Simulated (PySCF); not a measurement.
# 4-amino-1-fluorobenzene: NMR shifts at several levels of theory, part 1 of 2

How much do the NMR shifts of 4-amino-1-fluorobenzene (`Nc1ccc(F)cc1`) depend on the level of theory, and what does each level cost?

Computed with PySCF 2.14.0, with density-fitted response routines of our own, on a single molecule in the gas phase. Atoms count from 0, in the outputs and in this text.

**Measured values to compare with.**

From Viesser, Ducati, Tormena, Autschbach, PCCP 2018 (ESI), for a solution: ¹³C shift of C4 in CDCl3 against TMS 156.69 ppm.

G. Saielli, R. Bini, A. Bagno, Computational 19F NMR. 2. Organic compounds, RSC Adv. 2014, ESI (exp. from Berger-Braun-Kalinowski 1994 and Everett 1995) reports: ¹⁹F shift of F5 against CFCl3 (phase not stated) -127.3 ppm.

How close the calculation comes is told below.

## Step 1: The molecule as given

14 atoms, charge 0, multiplicity 1; geometry from: GFN2-xTB.

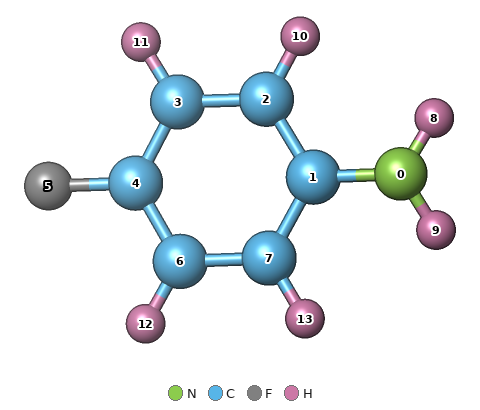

As it starts; nitrogen green, carbon blue, fluorine grey, hydrogen pink, atoms numbered.

## Step 2: Geometry optimisation at PBE0-D3(BJ)/def2-SVP

Job settings and geometry (Å):

```
{"job": {"xc": "PBE0", "basis": "def2-SVP", "d3": "d3bj", "grid": 1, "kind": "geom"}, "charge": 0, "multiplicity": 1}
N      2.296998    -0.232257     0.105963
C      0.927708    -0.091395     0.028037
C      0.331427     1.157672     0.213492
C     -1.042620     1.291416     0.207567
C     -1.824955     0.167949     0.014745
F     -3.174303     0.295303     0.006650
C     -1.264639    -1.081839    -0.173592
C      0.110201    -1.206564    -0.167191
H      2.844223     0.601229    -0.032301
H      2.687809    -1.065955    -0.300765
H      0.956565     2.025582     0.363735
H     -1.510878     2.252716     0.348486
H     -1.902207    -1.938541    -0.324451
H      0.563994    -2.175788    -0.312541
```

Log:

```text
step   0  E = -386.14085457  max force = 0.021015
step   1  E = -386.14220054  max force = 0.003626
step   2  E = -386.14222262  max force = 0.001059
step   3  E = -386.14222540  max force = 0.000779
step   4  E = -386.14223182  max force = 0.000257
optimisation converged
```

Run time: 24 s. Hardware: 1 thread, shared host.

The steps of the relaxation:

| step | energy from step 0 (eV) | largest force component (eV/Å) |
| --- | --- | --- |
| 0 | 0.0000 | 1.0806 |
| 1 | -0.0366 | 0.1865 |
| 2 | -0.0372 | 0.0545 |
| 3 | -0.0373 | 0.0401 |
| 4 | -0.0375 | 0.0132 |

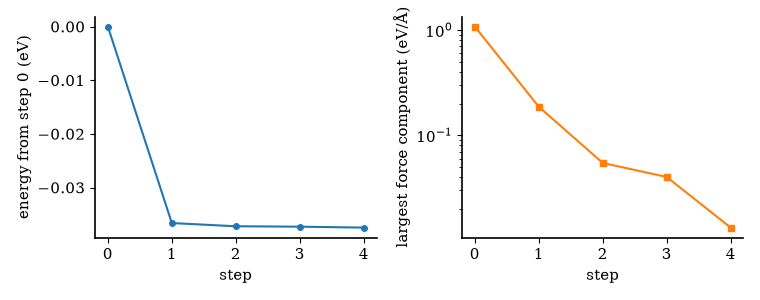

Energy and largest force along the relaxation.

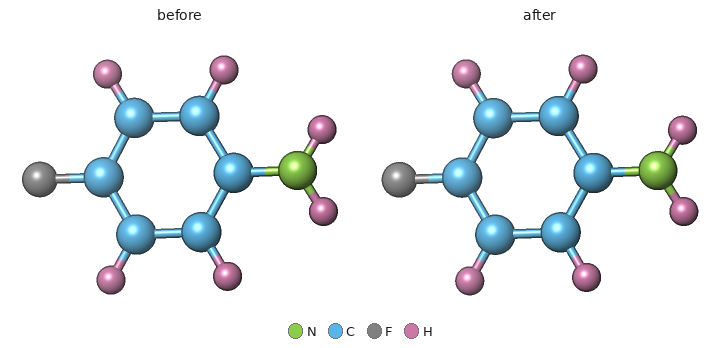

Before and after, at one scale.

Distances of close pairs at the start and the end, largest changes first:

| bond | before (Å) | after (Å) | change (Å) |
| --- | --- | --- | --- |
| C4–F5 | 1.355 | 1.338 | -0.018 |
| C7–H13 | 1.080 | 1.093 | +0.013 |
| C6–H12 | 1.079 | 1.092 | +0.013 |
| C3–H11 | 1.079 | 1.092 | +0.013 |
| C2–H10 | 1.080 | 1.093 | +0.013 |
| C6–C7 | 1.381 | 1.391 | +0.011 |
| C2–C3 | 1.381 | 1.391 | +0.011 |
| C1–C2 | 1.396 | 1.405 | +0.009 |

The next job starts from the end point, and lists it.

| at the end point | value |
| --- | --- |
| point group (found at 0.08 Å tolerance) | Cs |
| rotational constants (GHz, main isotopes) | 5.617, 1.450, 1.153 |
| dipole moment (D) | 3.12 |

## Step 3: NMR shieldings: PBE0/def2-SVP

Job settings and geometry (Å):

```
{"job": {"kind": "nmr", "xc": "PBE0", "basis": "def2-SVP", "pop": true}, "charge": 0, "multiplicity": 1}
N      2.429902    -0.053280     0.109461
C      1.055074     0.087422     0.037914
C      0.445271     1.340603     0.217409
C     -0.939275     1.476452     0.195043
C     -1.734390     0.356328    -0.007534
F     -3.065565     0.484831    -0.033442
C     -1.161430    -0.895745    -0.186530
C      0.223508    -1.027183    -0.163476
H      2.971390     0.781334    -0.072566
H      2.815510    -0.873946    -0.338527
H      1.068874     2.223522     0.380825
H     -1.412050     2.450722     0.332877
H     -1.806869    -1.761810    -0.344746
H      0.671617    -2.014785    -0.301024
```

Level: GIAO PBE0/def2-SVP NMR shielding, non-relativistic, gas phase.

Log:

```text
coarse grid: 12384 points
cycle   1  E = -386.0238849083  dE =  1.325e+00  |g| = 5.229e-01  |ddm| = 4.559e+00
cycle   2  E = -386.0117790356  dE =  1.211e-02  |g| = 6.082e-01  |ddm| = 1.180e+00
cycle   3  E = -386.0791748126  dE = -6.740e-02  |g| = 8.300e-02  |ddm| = 5.959e-01
cycle   4  E = -386.0806071581  dE = -1.432e-03  |g| = 3.645e-02  |ddm| = 1.328e-01
cycle   5  E = -386.0809407440  dE = -3.336e-04  |g| = 1.174e-02  |ddm| = 4.910e-02
cycle   6  E = -386.0809745530  dE = -3.381e-05  |g| = 2.618e-03  |ddm| = 1.651e-02
cycle   7  E = -386.0809763181  dE = -1.765e-06  |g| = 6.102e-04  |ddm| = 3.825e-03
final grid: 122080 points
cycle   8  E = -386.1306596881  dE = -2.797e-05  |g| = 7.800e-03  |ddm| = 3.676e-02
cycle   9  E = -386.1306538167  dE =  5.871e-06  |g| = 9.749e-03  |ddm| = 1.859e-02
cycle  10  E = -386.1306743681  dE = -2.055e-05  |g| = 1.174e-03  |ddm| = 1.095e-02
cycle  11  E = -386.1306746437  dE = -2.756e-07  |g| = 1.885e-04  |ddm| = 1.566e-03
cycle  12  E = -386.1306746491  dE = -5.437e-09  |g| = 1.230e-04  |ddm| = 3.398e-04
cycle  13  E = -386.1306746531  dE = -3.951e-09  |g| = 2.008e-05  |ddm| = 1.504e-04
cycle  14  E = -386.1306746532  dE = -9.788e-11  |g| = 5.250e-06  |ddm| = 2.809e-05
converged SCF energy = -386.1306746532

GIAO shielding tensors (ppm)
atom      isotropic    diamagn.    paramagn.     s11        s22        s33       span
  0 N      204.091     307.657    -103.566    176.871    177.880    257.523     80.652
  1 C       55.006     258.612    -203.606    -29.529     28.992    165.555    195.084
  2 C       83.024     252.164    -169.140      6.358     69.926    172.787    166.429
  3 C       79.043     252.194    -173.151     -1.752     60.669    178.212    179.964
  4 C       40.306     254.003    -213.697    -33.527     52.063    102.381    135.907
  5 F      324.246     469.306    -145.060    257.123    319.853    395.762    138.640
  6 C       79.020     252.862    -173.843     -1.790     60.658    178.191    179.981
  7 C       82.998     253.299    -170.301      6.294     69.950    172.750    166.456
  8 H       28.827      30.064      -1.237     21.797     27.757     36.927     15.131
  9 H       28.827      30.413      -1.586     21.796     27.762     36.924     15.129
 10 H       25.115      32.367      -7.252     21.276     25.431     28.639      7.363
 11 H       24.692      30.296      -5.604     21.551     25.131     27.395      5.844
 12 H       24.693      30.994      -6.301     21.550     25.130     27.399      5.849
 13 H       25.114      33.170      -8.056     21.278     25.425     28.639      7.361
```

Run time: 8.6 s. Hardware: 1 thread, shared host.

Shifts follow as δ = σ(reference) − σ, with reference shieldings (ppm) from runs at the same level and on the same kind of geometry: ¹H TMS 31.34, ¹³C TMS 193.7, ¹⁹F CFCl3 214.6, ¹⁵N NH3 269.8. The references are single molecules in the gas phase, so shifts against H2O, NH3, PH3, H3PO4 or CFCl3 are not on the usual liquid scales and can be off by tens of ppm. Atoms listed in one row are averaged.

| atoms | environment | σ (ppm) | δ (ppm) | measured |
| --- | --- | --- | --- | --- |
| C4 | aromatic carbon bearing fluorine | 40.3 | 153.4 | 156.7 [a] |
| C1 | aromatic carbon bearing nitrogen | 55.0 | 138.7 | – |
| C3, C6 | aromatic CH | 79.0 | 114.7 | – |
| C2, C7 | aromatic CH | 83.0 | 110.7 | – |
| H11, H12 | hydrogen on an aromatic CH | 24.69 | 6.65 | – |
| H10, H13 | hydrogen on an aromatic CH | 25.11 | 6.23 | – |
| H8, H9 | hydrogen on an aniline-type nitrogen | 28.83 | 2.51 | – |
| N0 | aniline-type nitrogen | 204.1 | 65.8 | – |
| F5 | aryl fluorine | 324.2 | -109.6 | -127.3 [b] |

Measured values: [a] solution, CDCl3; Viesser, Ducati, Tormena, Autschbach, PCCP 2018 (ESI), against TMS; [b] G. Saielli, R. Bini, A. Bagno, Computational 19F NMR. 2. Organic compounds, RSC Adv. 2014, ESI (exp. from Berger-Braun-Kalinowski 1994 and Everett 1995), against CFCl3.

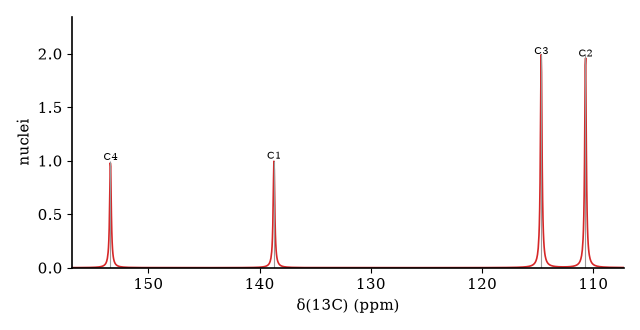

¹³C lines at the computed shifts, without couplings. Lines are broadened to a width of 0.17 ppm (Lorentzian).

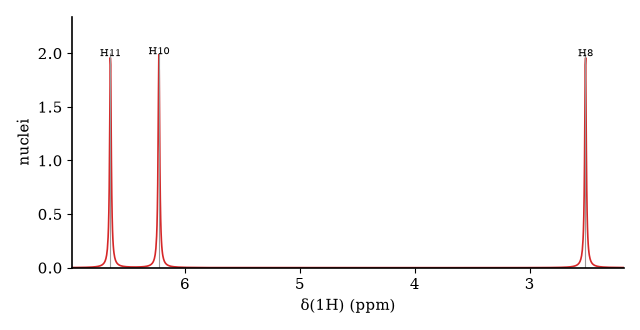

¹H lines at the computed shifts, without couplings. Lines are broadened to a width of 0.02 ppm (Lorentzian).

Charges from the same density, by scheme (e):

| atoms | Mulliken | IAO | Hirshfeld | ESP fit |
| --- | --- | --- | --- | --- |
| N0 | -0.15 | -0.49 | -0.19 | -0.72 |
| C1 | 0.04 | 0.12 | 0.05 | 0.26 |
| C2, C7 | -0.04 | -0.19 | -0.07 | -0.22 |
| C3, C6 | -0.09 | -0.18 | -0.07 | -0.31 |
| C4 | 0.28 | 0.26 | 0.07 | 0.38 |
| F5 | -0.22 | -0.27 | -0.09 | -0.21 |

IAO charges:

N0 -0.49; C1 0.12; C2 -0.19; C3 -0.18; C4 0.26; F5 -0.27; C6 -0.18; C7 -0.19; H8 0.26; H9 0.26; H10 0.14; H11 0.16; H12 0.16; H13 0.14

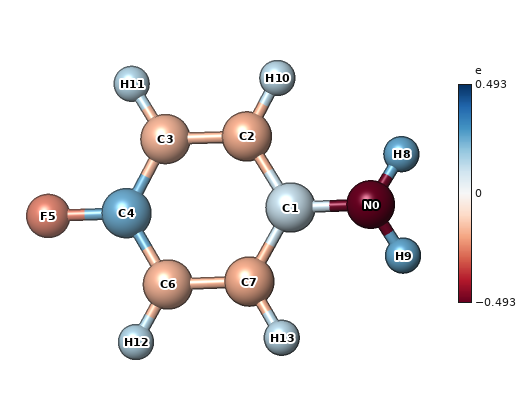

IAO charges, as colours on the atoms.

Mayer bond orders: N0–C1 1.20, C1–C2 1.33, C2–C3 1.38, C3–C4 1.37, C4–F5 1.04, C4–C6 1.37, C6–C7 1.38, C7–C1 1.33.

Ring of atoms C1, C2, C3, C4, C6, C7: NICS(0) -10.3, NICS(1) -10.3, NICS(1)zz -24.6 ppm (means of both faces).

## Step 4: Nuclear shieldings: PBE0/def2-TZVP

The job, as its differences from that of step 3:

```diff
@@ -1,2 +1,2 @@
-{"job": {"kind": "nmr", "xc": "PBE0", "basis": "def2-SVP", "pop": true}, "charge": 0, "multiplicity": 1}
+{"job": {"kind": "nmr", "xc": "PBE0", "basis": "def2-TZVP", "pop": true}, "charge": 0, "multiplicity": 1}
 N      2.429902    -0.053280     0.109461
```

With the program's defaults for keys left out, this is: GIAO PBE0/def2-TZVP NMR shielding, non-relativistic, gas phase.

Log:

```text
coarse grid: 12384 points
cycle   1  E = -386.5128181388  dE =  1.385e+00  |g| = 5.471e-01  |ddm| = 5.847e+00
cycle   2  E = -386.4978722763  dE =  1.495e-02  |g| = 6.498e-01  |ddm| = 2.276e+00
cycle   3  E = -386.5717332775  dE = -7.386e-02  |g| = 8.259e-02  |ddm| = 1.331e+00
cycle   4  E = -386.5727144169  dE = -9.811e-04  |g| = 5.046e-02  |ddm| = 1.277e-01
cycle   5  E = -386.5733572458  dE = -6.428e-04  |g| = 1.112e-02  |ddm| = 4.508e-02
cycle   6  E = -386.5733826992  dE = -2.545e-05  |g| = 3.848e-03  |ddm| = 1.352e-02
cycle   7  E = -386.5733862505  dE = -3.551e-06  |g| = 6.083e-04  |ddm| = 6.487e-03
final grid: 122080 points
cycle   8  E = -386.5578789464  dE = -7.459e-05  |g| = 8.030e-03  |ddm| = 1.169e-01
cycle   9  E = -386.5578726526  dE =  6.294e-06  |g| = 9.809e-03  |ddm| = 1.550e-02
cycle  10  E = -386.5578932759  dE = -2.062e-05  |g| = 1.479e-03  |ddm| = 1.100e-02
cycle  11  E = -386.5578936481  dE = -3.723e-07  |g| = 3.889e-04  |ddm| = 3.611e-03
cycle  12  E = -386.5578936775  dE = -2.933e-08  |g| = 1.708e-04  |ddm| = 6.265e-04
cycle  13  E = -386.5578936843  dE = -6.793e-09  |g| = 4.351e-05  |ddm| = 1.848e-04
cycle  14  E = -386.5578936847  dE = -4.366e-10  |g| = 5.468e-06  |ddm| = 4.531e-05
converged SCF energy = -386.5578936847

GIAO shielding tensors (ppm)
atom      isotropic    diamagn.    paramagn.     s11        s22        s33       span
  0 N      196.153     310.765    -114.613    163.974    168.684    255.801     91.826
  1 C       38.091     252.155    -214.064    -52.818     13.459    153.630    206.448
  2 C       69.472     257.396    -187.925    -14.422     60.594    162.243    176.665
  3 C       65.846     255.531    -189.685    -20.733     50.862    167.410    188.144
  4 C       24.107     243.661    -219.554    -54.778     38.316     88.784    143.561
  5 F      310.954     471.440    -160.487    240.652    318.201    374.008    133.356
  6 C       65.820     255.876    -190.056    -20.778     50.850    167.388    188.166
  7 C       69.444     257.695    -188.251    -14.489     60.616    162.205    176.695
  8 H       28.581      29.475      -0.894     21.833     27.905     36.005     14.172
  9 H       28.581      29.625      -1.044     21.832     27.909     36.002     14.170
 10 H       24.915      31.803      -6.889     21.594     24.443     28.707      7.114
 11 H       24.541      30.238      -5.697     21.780     24.300     27.542      5.762
 12 H       24.541      30.741      -6.200     21.780     24.298     27.546      5.767
 13 H       24.913      32.438      -7.524     21.595     24.437     28.707      7.112
```

It took 26 s on 1 thread, shared host.

Key values: δ C4 162.5, C1 148.6, C3 120.8, C2 117.2, H11 6.94, H10 6.57 ppm (means over like atoms).

## Step 5: Nuclear shieldings: PBE0/cc-pVDZ

The job, as its differences from that of step 4:

```diff
@@ -1,2 +1,2 @@
-{"job": {"kind": "nmr", "xc": "PBE0", "basis": "def2-TZVP", "pop": true}, "charge": 0, "multiplicity": 1}
+{"job": {"kind": "nmr", "xc": "PBE0", "basis": "cc-pVDZ", "pop": true}, "charge": 0, "multiplicity": 1}
 N      2.429902    -0.053280     0.109461
```

With the program's defaults for keys left out, this is: GIAO PBE0/cc-pVDZ NMR shielding, non-relativistic, gas phase.

Log:

```text
coarse grid: 12384 points
cycle   1  E = -386.3686094638  dE =  1.434e+00  |g| = 5.288e-01  |ddm| = 7.399e+00
cycle   2  E = -386.3568207477  dE =  1.179e-02  |g| = 6.119e-01  |ddm| = 1.954e+00
cycle   3  E = -386.4252980526  dE = -6.848e-02  |g| = 8.516e-02  |ddm| = 9.808e-01
cycle   4  E = -386.4268286053  dE = -1.531e-03  |g| = 3.676e-02  |ddm| = 1.828e-01
cycle   5  E = -386.4271684562  dE = -3.399e-04  |g| = 1.146e-02  |ddm| = 6.582e-02
cycle   6  E = -386.4271999788  dE = -3.152e-05  |g| = 2.776e-03  |ddm| = 2.137e-02
cycle   7  E = -386.4272019805  dE = -2.002e-06  |g| = 5.854e-04  |ddm| = 5.250e-03
final grid: 122080 points
cycle   8  E = -386.4363099661  dE = -3.255e-05  |g| = 8.444e-03  |ddm| = 7.158e-02
cycle   9  E = -386.4363026003  dE =  7.366e-06  |g| = 1.067e-02  |ddm| = 3.148e-02
cycle  10  E = -386.4363274239  dE = -2.482e-05  |g| = 1.300e-03  |ddm| = 1.731e-02
cycle  11  E = -386.4363277504  dE = -3.265e-07  |g| = 2.201e-04  |ddm| = 2.437e-03
cycle  12  E = -386.4363277582  dE = -7.817e-09  |g| = 1.322e-04  |ddm| = 4.880e-04
cycle  13  E = -386.4363277627  dE = -4.482e-09  |g| = 2.736e-05  |ddm| = 2.276e-04
cycle  14  E = -386.4363277629  dE = -1.937e-10  |g| = 5.448e-06  |ddm| = 4.517e-05
converged SCF energy = -386.4363277629

GIAO shielding tensors (ppm)
atom      isotropic    diamagn.    paramagn.     s11        s22        s33       span
  0 N      205.854     310.940    -105.086    176.565    178.788    262.208     85.643
  1 C       56.119     256.464    -200.345    -27.626     31.994    163.991    191.617
  2 C       84.534     256.074    -171.540      6.462     74.896    172.243    165.781
  3 C       80.580     256.420    -175.840     -0.684     65.403    177.020    177.704
  4 C       43.035     253.592    -210.556    -30.845     55.031    104.920    135.765
  5 F      319.381     472.290    -152.909    252.042    320.760    385.340    133.298
  6 C       80.558     256.652    -176.094     -0.721     65.393    177.002    177.723
  7 C       84.507     256.642    -172.134      6.398     74.918    172.205    165.807
  8 H       28.762      30.884      -2.122     21.896     27.904     36.485     14.590
  9 H       28.762      31.333      -2.571     21.895     27.908     36.483     14.588
 10 H       25.047      31.749      -6.702     21.322     25.087     28.733      7.411
 11 H       24.640      29.633      -4.993     21.522     24.911     27.487      5.965
 12 H       24.641      30.416      -5.775     21.521     24.910     27.491      5.969
 13 H       25.046      32.643      -7.597     21.323     25.082     28.733      7.409
```

Wall time 9.6 s (1 thread, shared host).

Key values: δ C4 153.7, C1 140.6, C3 116.2, C2 112.2, H11 6.65, H10 6.24 ppm (means over like atoms).

## Step 6: Nuclear shieldings: PBE0/cc-pVTZ

The job, as its differences from that of step 5:

```diff
@@ -1,2 +1,2 @@
-{"job": {"kind": "nmr", "xc": "PBE0", "basis": "cc-pVDZ", "pop": true}, "charge": 0, "multiplicity": 1}
+{"job": {"kind": "nmr", "xc": "PBE0", "basis": "cc-pVTZ", "pop": true}, "charge": 0, "multiplicity": 1}
 N      2.429902    -0.053280     0.109461
```

With the program's defaults for keys left out, this is: GIAO PBE0/cc-pVTZ NMR shielding, non-relativistic, gas phase.

Log:

```text
coarse grid: 12384 points
cycle   1  E = -386.4961367161  dE =  1.384e+00  |g| = 5.459e-01  |ddm| = 8.398e+00
cycle   2  E = -386.4825443444  dE =  1.359e-02  |g| = 6.474e-01  |ddm| = 2.407e+00
cycle   3  E = -386.5547595747  dE = -7.222e-02  |g| = 8.150e-02  |ddm| = 1.306e+00
cycle   4  E = -386.5557633771  dE = -1.004e-03  |g| = 4.884e-02  |ddm| = 1.895e-01
cycle   5  E = -386.5563617539  dE = -5.984e-04  |g| = 1.109e-02  |ddm| = 7.767e-02
cycle   6  E = -386.5563871272  dE = -2.537e-05  |g| = 3.767e-03  |ddm| = 2.141e-02
cycle   7  E = -386.5563905052  dE = -3.378e-06  |g| = 5.906e-04  |ddm| = 7.325e-03
final grid: 122080 points
cycle   8  E = -386.5450430223  dE = -8.341e-05  |g| = 8.664e-03  |ddm| = 1.530e-01
cycle   9  E = -386.5450346266  dE =  8.396e-06  |g| = 1.099e-02  |ddm| = 3.090e-02
cycle  10  E = -386.5450590955  dE = -2.447e-05  |g| = 1.501e-03  |ddm| = 1.858e-02
cycle  11  E = -386.5450594640  dE = -3.685e-07  |g| = 3.732e-04  |ddm| = 4.158e-03
cycle  12  E = -386.5450594891  dE = -2.504e-08  |g| = 1.782e-04  |ddm| = 7.973e-04
cycle  13  E = -386.5450594967  dE = -7.577e-09  |g| = 4.541e-05  |ddm| = 3.006e-04
cycle  14  E = -386.5450594971  dE = -4.874e-10  |g| = 6.036e-06  |ddm| = 6.704e-05
converged SCF energy = -386.5450594971

GIAO shielding tensors (ppm)
atom      isotropic    diamagn.    paramagn.     s11        s22        s33       span
  0 N      195.664     309.215    -113.551    164.976    166.375    255.641     90.665
  1 C       40.138     251.148    -211.010    -49.244     15.568    154.089    203.333
  2 C       70.866     252.806    -181.940    -11.765     61.853    162.510    174.275
  3 C       67.225     253.524    -186.299    -18.530     52.441    167.766    186.296
  4 C       26.098     242.171    -216.072    -52.423     40.400     90.318    142.741
  5 F      310.586     469.745    -159.159    237.961    318.990    374.808    136.847
  6 C       67.200     253.465    -186.264    -18.574     52.430    167.744    186.318
  7 C       70.839     252.918    -182.079    -11.831     61.876    162.471    174.302
  8 H       28.276      31.045      -2.768     21.455     27.381     35.993     14.538
  9 H       28.276      31.206      -2.930     21.454     27.385     35.990     14.536
 10 H       24.764      31.549      -6.784     21.362     24.432     28.499      7.137
 11 H       24.381      30.417      -6.036     21.525     24.296     27.322      5.797
 12 H       24.382      30.753      -6.372     21.524     24.295     27.326      5.801
 13 H       24.763      32.023      -7.261     21.364     24.426     28.499      7.136
```

It took 32 s on 1 thread, shared host.

In short: δ C4 161.2, C1 147.2, C3 120.1, C2 116.4, H11 6.91, H10 6.53 ppm (means over like atoms).

## Step 7: Shielding tensors: PBE0/aug-cc-pVDZ

The job, as its differences from that of step 6:

```diff
@@ -1,2 +1,2 @@
-{"job": {"kind": "nmr", "xc": "PBE0", "basis": "cc-pVTZ", "pop": true}, "charge": 0, "multiplicity": 1}
+{"job": {"kind": "nmr", "xc": "PBE0", "basis": "aug-cc-pVDZ", "pop": true}, "charge": 0, "multiplicity": 1}
 N      2.429902    -0.053280     0.109461
```

Method: GIAO PBE0/aug-cc-pVDZ NMR shielding, non-relativistic, gas phase.

Log:

```text
coarse grid: 12384 points
cycle   1  E = -386.3981322121  dE =  1.422e+00  |g| = 4.976e-01  |ddm| = 2.390e+01
cycle   2  E = -386.3851569805  dE =  1.298e-02  |g| = 5.850e-01  |ddm| = 4.682e+00
cycle   3  E = -386.4512087347  dE = -6.605e-02  |g| = 7.715e-02  |ddm| = 1.918e+00
cycle   4  E = -386.4523031172  dE = -1.094e-03  |g| = 4.113e-02  |ddm| = 3.534e-01
cycle   5  E = -386.4527507409  dE = -4.476e-04  |g| = 9.471e-03  |ddm| = 1.782e-01
cycle   6  E = -386.4527694674  dE = -1.873e-05  |g| = 3.485e-03  |ddm| = 4.275e-02
cycle   7  E = -386.4527725230  dE = -3.056e-06  |g| = 5.395e-04  |ddm| = 1.099e-02
final grid: 122080 points
cycle   8  E = -386.4619651641  dE = -3.968e-05  |g| = 8.544e-03  |ddm| = 6.208e-01
cycle   9  E = -386.4619550804  dE =  1.008e-05  |g| = 1.127e-02  |ddm| = 9.587e-02
cycle  10  E = -386.4619830294  dE = -2.795e-05  |g| = 1.379e-03  |ddm| = 3.703e-02
cycle  11  E = -386.4619834030  dE = -3.736e-07  |g| = 2.716e-04  |ddm| = 5.556e-03
cycle  12  E = -386.4619834161  dE = -1.312e-08  |g| = 1.485e-04  |ddm| = 1.913e-03
cycle  13  E = -386.4619834216  dE = -5.487e-09  |g| = 3.626e-05  |ddm| = 5.280e-04
cycle  14  E = -386.4619834220  dE = -3.390e-10  |g| = 5.430e-06  |ddm| = 2.240e-04
converged SCF energy = -386.4619834220

GIAO shielding tensors (ppm)
atom      isotropic    diamagn.    paramagn.     s11        s22        s33       span
  0 N      205.453     289.111     -83.658    177.359    177.388    261.613     84.254
  1 C       54.233     202.030    -147.797    -31.121     31.727    162.094    193.215
  2 C       83.486     229.617    -146.130      4.666     74.159    171.634    166.969
  3 C       79.826     226.382    -146.555     -1.083     65.002    175.561    176.644
  4 C       41.931     248.468    -206.536    -31.129     54.586    102.338    133.467
  5 F      322.634     449.113    -126.479    255.626    328.288    383.987    128.361
  6 C       79.803     227.117    -147.314     -1.124     64.988    175.546    176.670
  7 C       83.460     230.379    -146.919      4.601     74.182    171.595    166.994
  8 H       28.226      32.451      -4.225     21.556     27.436     35.688     14.132
  9 H       28.226      32.361      -4.135     21.555     27.440     35.684     14.129
 10 H       24.793      37.521     -12.728     21.528     24.366     28.484      6.957
 11 H       24.401      37.219     -12.818     21.678     24.201     27.324      5.647
 12 H       24.402      36.563     -12.161     21.677     24.200     27.328      5.651
 13 H       24.791      37.020     -12.229     21.530     24.360     28.484      6.955
```

It took 20 s on 1 thread, shared host.

Key values: δ C4 153.2, C1 140.9, C3 115.3, C2 111.6, H11 6.99, H10 6.60 ppm (means over like atoms).

(Continued in part 2 of 2.)
